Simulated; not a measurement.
## BP (F-43m): energy less the reference against strain, fitted and tested on a withheld row

System: BP (F-43m), 1 B and 1 P in the cell. From the study “BP (F-43m): modes against uniaxial strain along [110]”.

Method: DFT PBE, scalar-relativistic, plane waves, PAW; PAW set soft_1. Settings shared by all rows: cutoff 420 eV. Only the zone centre was solved, so an instability at another wavevector cannot show here.

Stress is positive in compression; energies are extrapolated to zero smearing, and E0 is that at rest; the edges not held and the atoms are relaxed in each cell.

Computed values, one withheld:

```tsv
strain (%)	energy less the reference (meV/atom)
-4	23.89
-3	?
-2	5.75
-1	1.41
0	0.00
1	1.35
2	5.28
3	11.65
4	20.29
```

Q: Choose a law, fit it, and give the withheld energy less the reference (strain = -3 %).

**Law.** Counted from rest, the energy starts with the square of the strain, and a cubic term holds the first anharmonic part. In symbols, E = c2 x² + c3 x³, x in %, with energy less the reference in meV/atom.

**Fit.** Least squares on 7 rows gives c2 = 1.3803 and c3 = -0.028183.

```tsv
strain (%)	computed	fit	computed − fit
-4	23.89	23.889	0.001
-2	5.75	5.747	0.003
-1	1.41	1.408	0.002
1	1.35	1.352	-0.002
2	5.28	5.296	-0.016
3	11.65	11.662	-0.012
4	20.29	20.281	0.009
```

The cubic term is negative, so stretching costs less than compression of the same size.

**Prediction.** At strain = -3 % the law predicts 13.184 meV/atom. The computed value is 13.18 meV/atom, within one unit of its last digit of the prediction. The row lies between fitted rows, so this is an interpolation. The miss is of the size of the rounding of the printed values.

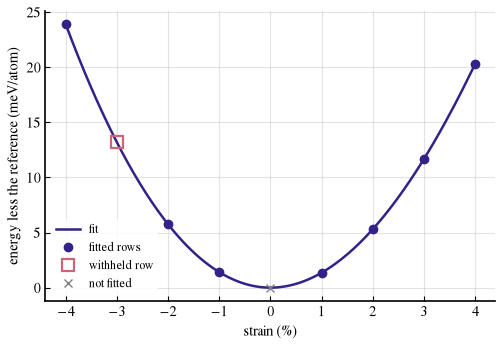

The rows, the fitted law and the withheld row.

Measured cost of this study's runs, whether or not they are used above (PBE, BP, 2 atoms, cutoff 420 eV), all on 4 threads of Arm Neoverse V2, shared host:

| run | k-mesh | runs | wall time |
| --- | --- | --- | --- |
| cell relaxation | 10×10×10 | 1 | 1.4 s |
| cell relaxation | 12×12×12 | 9 | 1.1 to 8.9 s each |
| DFPT phonons | 12×12×12 | 9 | 7.6 to 9 s each |

[Logs are printed without paths, hosts, clocks, repeated set-up lines and the standing remarks that a program may print on its own settings, such as how far it seeks lower states.]

[Hosts, paths, dates, database ids (printed as entryN), source tags and the programs' standing remarks are cut or masked in the printed files.]
